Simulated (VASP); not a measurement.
# Sr2MgAl3: Ti into a neighbouring Al vacancy, part 6 of 6

Aim: the barrier for one hop in Sr2MgAl3: Ti into a neighbouring Al vacancy. The start is a cell from a database of measured crystal structures.

VASP 6.6.1, plane waves and PAW; the level of theory is named at each step.

So far. Step 4 (Relax the start): The run ended after 14 ionic steps, 0.146 eV below its first step, once the forces on the free atoms met EDIFFG = -0.05. Step 5 (Relax the end): The run ended after 15 ionic steps, 0.155 eV below its first step, once the forces on the free atoms met EDIFFG = -0.05.

## Step 6: Nudged elastic band (continued)

Level of this step: PBE; plane waves and PAW (Sr_sv, Al, Ti, Mg) (VASP).

Parts of OUTCAR (step 6):

```text
   NELECT =     122.0000    total number of electrons

  tangential force (eV/A)        -0.183856
  left and right image   0.706652  0.707346 A

  tangential force (eV/A)        -0.178637
  left and right image   0.713802  0.714316 A

 E-fermi :   3.6109

 k-point     1 :       0.0000    0.0000    0.0000
  band No.  band energies     occupation
    ...
     60       2.9985      2.00000
     61       3.2190      2.00138
     62       3.6106      1.00344
     63       3.6253      0.83871
     64       3.6541      0.53414
     65       3.8230     -0.06251
     66       3.9268     -0.01120
     67       4.0995     -0.00004
     68       4.2579     -0.00000
     69       4.3153     -0.00000
    ...

 POSITION                                       TOTAL-FORCE (eV/Angst)
 -----------------------------------------------------------------------------------
      2.91502      1.72804      8.97214         0.010016     -0.008921      0.013568
      3.00222      1.74230     18.39164        -0.011652     -0.003413      0.007535
     -0.05414      3.45494      4.12180         0.026265     -0.016209     -0.003544
     -0.00779      3.48206     13.67923        -0.020778     -0.004555      0.012833
      2.91407      1.72760      5.34205         0.009840     -0.008953     -0.015161
      3.00293      1.74231     15.02130        -0.011193     -0.003227     -0.008060
     -0.00926      3.48225      0.63422        -0.019450     -0.005448     -0.009635
     -0.05255      3.45541     10.19191         0.025314     -0.016624      0.003338
      1.45816      4.33150     16.70632        -0.008017     -0.005481     -0.000259
      4.42043      0.92261      2.28960         0.006524     -0.018112      0.002399
      4.42192      0.92282     12.02400         0.005629     -0.017959      0.002424
     -0.01946      1.80668     16.70654        -0.003726     -0.004006     -0.001099
      1.54569      0.91531      2.28951        -0.009388     -0.010574      0.001588
      1.54766      0.91525     12.02456        -0.011609     -0.010114     -0.000953
     -1.38819      4.09906      7.15692        -0.014197      0.018968      0.000069
     -1.44946      4.30380     16.70691        -0.022225      0.005857     -0.000353
      2.99291      3.39501      2.28745        -0.008076     -0.003287     -0.001881
      2.99498      3.39581     12.02707        -0.009737     -0.003495      0.001781
     -0.19291      0.89759      7.15721         0.062309      0.154606     -0.000788
     -0.01948     -0.02999      4.49594         0.016384     -0.015331      0.027868
      3.01459      5.21676     14.35925        -0.014112     -0.005040     -0.000028
      3.01347      5.21632     19.05329        -0.014493     -0.003789     -0.002239
     -0.01791     -0.02944      9.81836         0.016372     -0.014892     -0.029403
 -----------------------------------------------------------------------------------
    total drift:                               -0.013745     -0.030537     -0.000621

  FREE ENERGIE OF THE ION-ELECTRON SYSTEM (eV)
  ---------------------------------------------------
  free  energy   TOTEN  =       -65.8800620906 eV

  energy  without entropy=      -65.8812479557  energy(sigma->0) =      -65.88045738

  tangential force (eV/A)        -0.173488
  left and right image   0.721089  0.721425 A

[... 6 parts as in an earlier step ...]

[... 8 further parts left out ...]
```

The path, image by image:

```tsv
image	path (A)	energy (eV)	Ti19: x, y, z (Å)
0	0.000	0.0000	-0.028, 1.466, 7.158
1	0.721	0.0597	-0.193, 0.898, 7.157
2	1.443	0.1439	-0.503, 0.299, 7.156
3	2.164	0.0622	-0.865, -0.271, 7.156
4	2.886	0.0001	-1.275, -0.705, 7.154
```

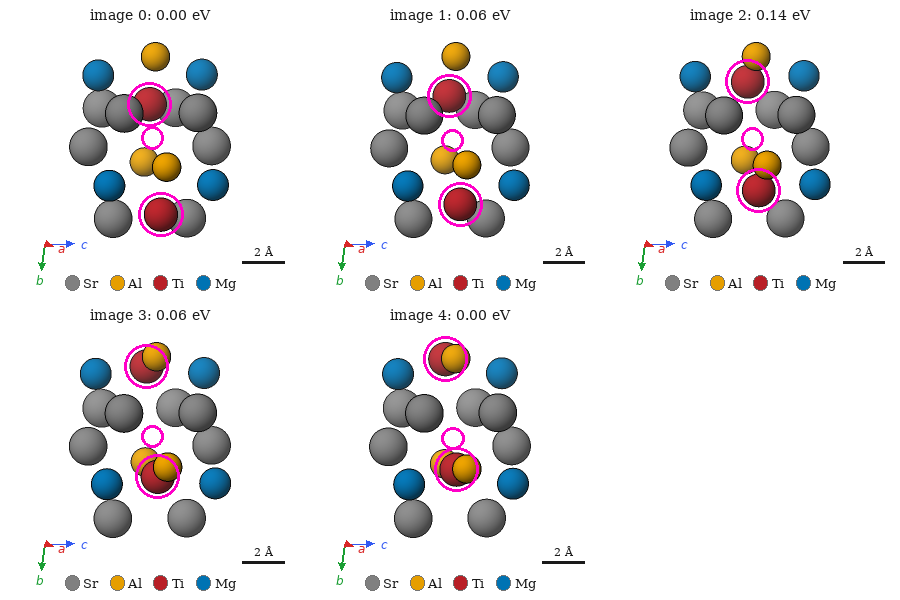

Images along the path; Ti19 is ringed. A ring with no atom in it marks the empty centre.

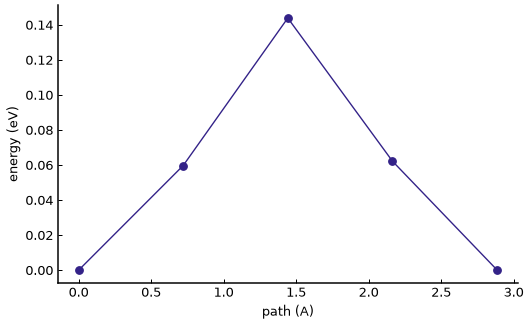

Energy along the path.

Numbers from this step:

- electronic cycles: 185
- path length: 2.886 Å
- barrier: 0.1439 eV
- barrier in the reverse direction: 0.1438 eV
- barrier from a spline through the images: 0.1439 eV
- reaction energy: 9.14e-5 eV

What the program prints for this run, and its count of cycles, belong to image 1; the force that counts for the threshold is the band's, across the path.

## Step 7: What came out

| Quantity | Value |
| --- | --- |
| hop | Ti into a neighbouring Al vacancy |
| barrier | 0.144 eV |
| barrier in the reverse direction | 0.144 eV |
| barrier from a spline through the images | 0.144 eV |
| reaction energy | 9.1e-5 eV |
| path length | 2.89 Å |

In words: The barrier is 0.14 eV forwards and 0.14 eV backwards. With an attempt frequency of 10¹³ per second, taken as a typical value, this barrier gives about 10^11 hops a second at 300 K. Both ends are alike and an image sits at the midpoint, which is the saddle if the path is symmetric. The band met its force threshold after 18 steps. Cell and mesh are small and were not tested. The band started on a straight line, so other routes may lie lower.

Wall times in the study that this comes from, which may hold more runs than are used here (VASP, PBE), all on 3 MPI ranks of AMD EPYC 7R43 (Zen 3), shared host:

| run | formula | atoms | k-mesh | cutoff | runs | wall time |
| --- | --- | --- | --- | --- | --- | --- |
| cell relaxation | Sr2MgAl3 | 12 | 3×3×2 | 350 eV | 2 | 10 to 80 s each |
| relaxation of atoms | Sr8Mg4TiAl10 | 23 | 4×4×1 | 280 eV | 2 | 12 min each |
| nudged elastic band | Sr8Mg4TiAl10 | 23 | 4×4×1 | 280 eV | 1 | 26 min |

[Lines on the potential files, build, host, timing and source positions are cut from VASP's logs without a mark.]

[Logs are printed without paths, hosts, clocks, repeated set-up lines and the standing remarks that a program may print on its own settings, such as how far it seeks lower states.]

[Hosts, paths, dates, database ids (printed as entryN), source tags and the programs' standing remarks are cut or masked in the printed files.]

[Runs that stopped without an error message from VASP are left out.]
